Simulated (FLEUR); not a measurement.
# Energy of In along an even scaling of the cell

System: In (Im-3m, 1 atom in the cell).
Method: Kohn-Sham DFT of a periodic cell, PBEsol, all-electron, no spin polarisation (FLEUR MaX-R8.1 (later development tree)).

The 7 runs differ only in the geometry, by an even scaling of the cell at fixed fractional positions. The structure derives from a Materials Project entry.

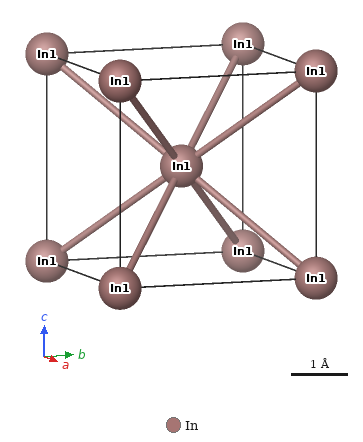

Figure 1. The structure of run 4 (ball-and-stick view of the cell 2 times as large as that of the calculation, set on its symmetry axes, seen slightly off an axis; atoms are numbered from 1 in the order of the input). An atom can appear more than once, as a periodic image.

**Input of run 4**
```
<?xml version="1.0" encoding="UTF-8" standalone="no"?>
<fleurInput fleurInputVersion="0.39">
   <comment>
      In                                                                                                  
   </comment>
   <calculationSetup>
      <cutoffs Kmax="4.1" Gmax="12.7" GmaxXC="12.7" numbands="0"/>
      <scfLoop itmax="60" minDistance="0.00001" maxIterBroyd="15" imix="Anderson" alpha="0.05" precondParam="0.0" spinf="2.0" sdNocoIR="T"/>
      <coreElectrons ctail="T" frcor="F" kcrel="0" coretail_lmax="0"/>
      <xcFunctional name="PBEs" relativisticCorrections="F"/>
      <magnetism jspins="1"/>
      <soc l_soc="F" theta="0.0" phi="0.0" spav="F"/>
      <expertModes spex="0" secvar="F"/>
      <geometryOptimization l_f="T" forcealpha="1.0" forcemix="BFGS" epsdisp="0.0005" epsforce="0.0002"/>
      <ldaU l_linMix="F" mixParam="0.05" spinf="1.0"/>
   </calculationSetup>
   <cell>
      <bzIntegration valenceElectrons="21.0" mode="hist" fermiSmearingEnergy="0.00183747">
         <kPointListSelection listName="default-1"/>
         <!-- k-points included here -->
         <xi:include xmlns:xi="http://www.w3.org/2001/XInclude" href="kpts.xml"> </xi:include>
      </bzIntegration>
      <!-- symmetry operations included here -->
      <xi:include xmlns:xi="http://www.w3.org/2001/XInclude" href="sym.xml"> </xi:include>
      <bulkLattice scale="1.0">
         <bravaisMatrix>
            <row-1>   -3.5574571262468848     3.5574571262468848     3.5574571262468848</row-1>
            <row-2>    3.5574571262468848    -3.5574571262468848     3.5574571262468848</row-2>
            <row-3>    3.5574571262468848     3.5574571262468848    -3.5574571262468848</row-3>
         </bravaisMatrix>
      </bulkLattice>
   </cell>
   <atomSpecies>
      <species name="Indium (In)" element="In" atomicNumber="49">
         <mtSphere radius="2.66" gridPoints="879" logIncrement="0.015"/>
         <atomicCutoffs lmax="10" lnonsphr="10"/>
         <electronConfig flipSpins="F">
            <coreConfig>(1s1/2) (2s1/2) (2p1/2) (2p3/2) (3s1/2) (3p1/2) (3p3/2) (3d3/2) (3d5/2)</coreConfig>
            <valenceConfig>(4s1/2) (4p1/2) (4p3/2) (5s1/2) (4d3/2) (4d5/2) (5p1/2) (5p3/2)</valenceConfig>
            <stateOccupation state="(5p1/2)" spinUp="0.166667" spinDown="0.166667"/>
            <stateOccupation state="(5p3/2)" spinUp="0.333333" spinDown="0.333333"/>
         </electronConfig>
         <energyParameters s="5" p="5" d="4" f="4"/>
         <lo type="SCLO" l="0" n="4" eDeriv="0"/>
         <lo type="SCLO" l="1" n="4" eDeriv="0"/>
         <lo type="SCLO" l="1" n="4" eDeriv="1"/>
         <lo type="SCLO" l="2" n="4" eDeriv="2"/>
         <lo type="SCLO" l="3" n="4" eDeriv="2"/>
      </species>
   </atomSpecies>
   <atomGroups>
      <atomGroup species="Indium (In)">
         <relPos label="                   1">.0000000000 .0000000000 .0000000000</relPos>
         <force calculate="T" relaxXYZ="TTT"/>
      </atomGroup>
   </atomGroups>
   <output dos="F" band="F" slice="F">
      <checks vchk="F" cdinf="F"/>
      <bandDOS minEnergy="-.5*Htr" maxEnergy="0.5*Htr" sigma="0.015" storeEVData="T"/>
      <vacuumDOS vacdos="F" integ="F" star="F" nstars="0" locx1="0.0" locy1="0.0" locx2="0.0" locy2="0.0" nstm="0" tworkf="0.0"/>
      <unfoldingBand unfoldBand="F" supercellX="1" supercellY="1" supercellZ="1"/>
      <plotting iplot="0" polar="F">
         <plot TwoD="T" vec1="  1.0  0.0  0.0" vec2="  0.0  1.0  0.0" vec3="  0.0  0.0  1.0" zero="  0.0  0.0  0.0" file="plot"/>
      </plotting>
      <chargeDensitySlicing numkpt="0" minEigenval="0.0" maxEigenval="0.0" nnne="0" pallst="F"/>
      <specialOutput eonly="F"/>
      <moessbauerParams electricFieldGradient="T" isomerShift="T" coreHyperfine="T" valenceHyperfine="T"/>
      <magneticCircularDichroism mcd="F" energyLo="-10.0" energyUp="0.0"/>
   </output>
  <!-- We include the file relax.xml here to enable relaxations (see documentation) -->
  <xi:include xmlns:xi="http://www.w3.org/2001/XInclude" href="relax.xml"> <xi:fallback/> </xi:include>
</fleurInput>
```

Command:
```bash
inpgen -f crystal.txt -profile fastHighL; fleur_MPI
```

Run 2 has the same physical settings and fractional positions; its lattice vectors (Å) are:
```
  -1.857083    1.857083    1.857083
   1.857083   -1.857083    1.857083
   1.857083    1.857083   -1.857083
```

**Results, with one run withheld**

```tsv
run	volume per atom (Å³)	free energy per atom, from the lowest run given (meV)
1	25.085	1.94
2	25.618	?
3	26.152	0.00
4	26.686	3.19
5	27.220	8.72
6	27.753	16.36
7	28.287	25.85
```

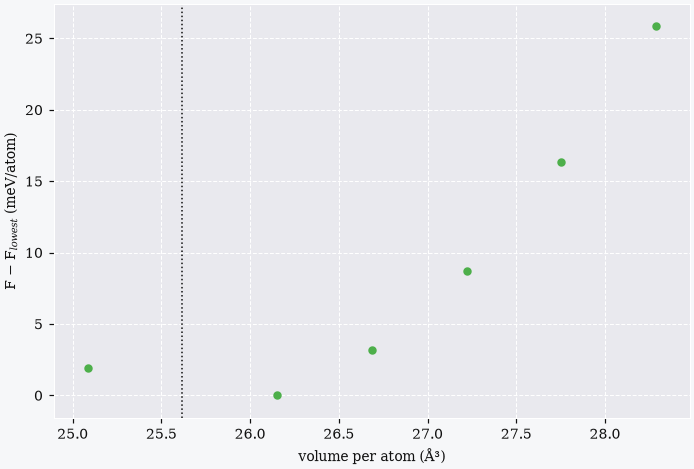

Figure 2. Free energy per atom of the runs given; the dotted line marks run 2.

What should run 2 give?

A cubic polynomial in V^(−2/3) (the Birch–Murnaghan form), fitted to the 6 runs given, misses them by at most 0.01 meV per atom. With x = V^(−2/3) − 0.11158 Å⁻², it reads F = 4.4586 − 3401.8 x + 5.5909e+05 x² + 1.8733e+06 x³ (meV per atom). At run 2 it gives −0.52 meV per atom, and the run itself gives −0.52. The fit has its minimum at 25.784 Å³ per atom, where V d²F/dV² gives 41.8 GPa: the bulk modulus at this level, since symmetry fixes the shape and the positions.

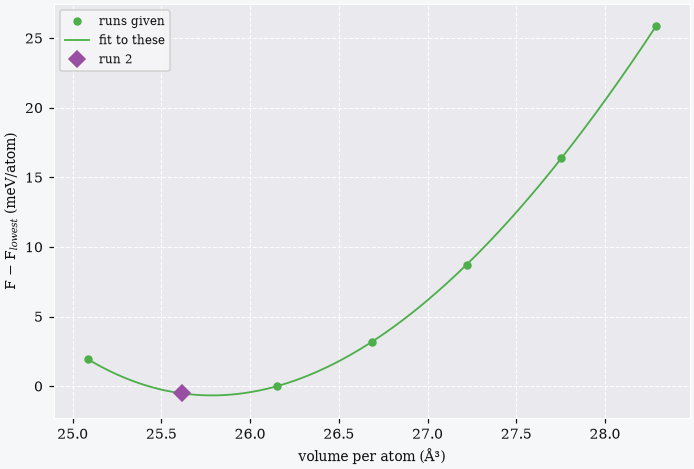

Figure 3. The fit and the withheld run.

**Output (run 2)**
```
Welcome to FLEUR        (www.flapw.de)
      MaX-Release 8.1          (www.max-centre.eu)

 ========== k-point set info ==========
 Selected k-point list: default-1
 k-point list type: mesh
 10 x 10 x 10
 Number of k points: 47

 ------------Calculation Setup---------------------------
 Number of MPI-tasks      :            1
 Number of PE/node        :            1
 Number of OMP-threads    :            1
 Most efficient MPI parallelization for:
           1          47
 Additional eigenvalue parallelization possible
 Number of basis functions:          247
 Approximate size of matrices (H+S) per k-point:         0.001 GB
 --------------------------------------------------------

 Iteration:     1   Distance:       4.33311140 me/bohr^3

 Iteration:     2   Distance:       4.00895065 me/bohr^3

 Iteration:     3   Distance:       1.85429728 me/bohr^3

 Iteration:     4   Distance:       0.18341131 me/bohr^3

 Iteration:     5   Distance:       0.18582534 me/bohr^3

 Iteration:     6   Distance:       0.03673200 me/bohr^3

 Iteration:     7   Distance:       0.01020186 me/bohr^3

 Iteration:     8   Distance:       0.00205655 me/bohr^3

 Iteration:     9   Distance:       0.00026176 me/bohr^3

 Iteration:    10   Distance:       0.00017911 me/bohr^3

 Iteration:    11   Distance:       0.00001350 me/bohr^3

 Iteration:    12   Distance:       0.00000387 me/bohr^3

 ********************************************************************
 Run finished successfully
 Stop message:
   all done
 ********************************************************************
```

Wall-clock times: PBEsol equation of state (6 runs), 13 to 15 s each; PBEsol single point, 23 s. They ran on one thread of Arm Neoverse V2. The times give a sense of scale, and aren't a controlled comparison. The hosts were shared with other jobs.
